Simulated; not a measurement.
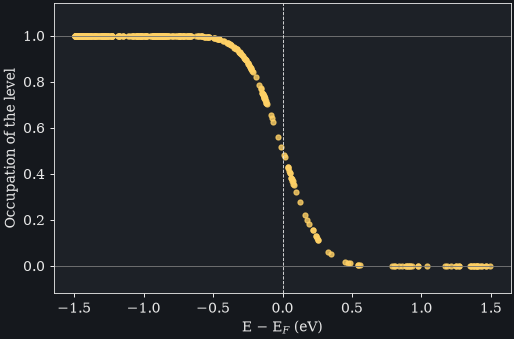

Occupations of the one-electron levels of the k mesh against their energy, from a run on TlPd3, space group P4/mmm, 4 atoms in the cell, with the program.

**Name the smearing function and its width.**

Gaussian smearing with a width of 0.3 eV. The occupations stay between 0 and 1 and die off fast, as an error function; the slope at the Fermi level is 1/(√π × width).

**Is that width safe?**

It is wide: energies, forces and moments pick up smearing errors, and small gaps get partly filled, so it should be reduced or extrapolated to zero width.

Timing: the run behind this (4 atoms in its input) took 14 s (wall time) on 4 threads of Arm Neoverse V1, with a peak memory of 0.73 GiB. The host was shared, and the program was a development build.
